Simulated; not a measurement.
# Atoms in I₂

I₂ (space group Im3̄m, No. 229); a = 4.027 Å. The picture shows the structure after relaxing cell and atoms with PBEsol.

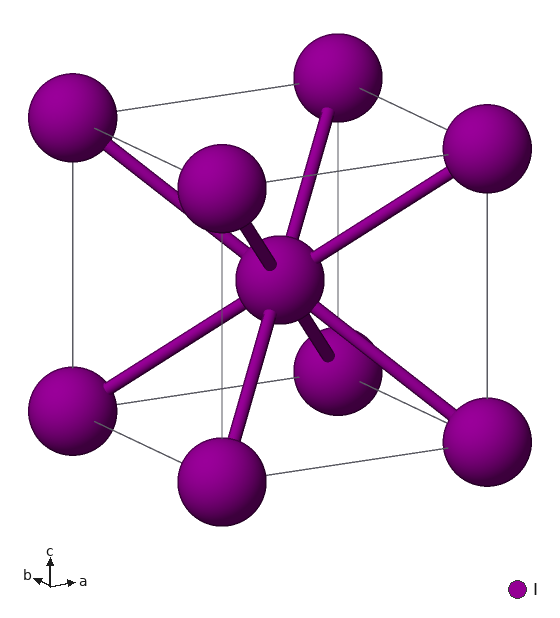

The picture shows more atoms than one cell owns: a corner is shared by eight cells, an edge by four and a face by two. That gives:

```
element        place  drawn  share of each  atoms
      I  at a corner      8            1/8      1
      I       inside      1              1      1
```

So the cell holds 2 I.

Its volume is 65.28 Å³ and the atoms in it weigh 253.81 u, so the density is 253.81 × 1.6605 / 65.28 = 6.46 g/cm³.

The structure is taken as given: this run doesn't tell whether it is the form that the compound takes at room conditions.

The underlying crystal structure is not the ambient form of I₂, or its cell was measured under non-ambient conditions.

Measured cost: 2.4 s on 4 threads of AMD EPYC 7B13 (Zen 3), shared host (cell relaxation, PBEsol, I, 2 atoms, k-mesh 10×10×10, cutoff 420 eV).
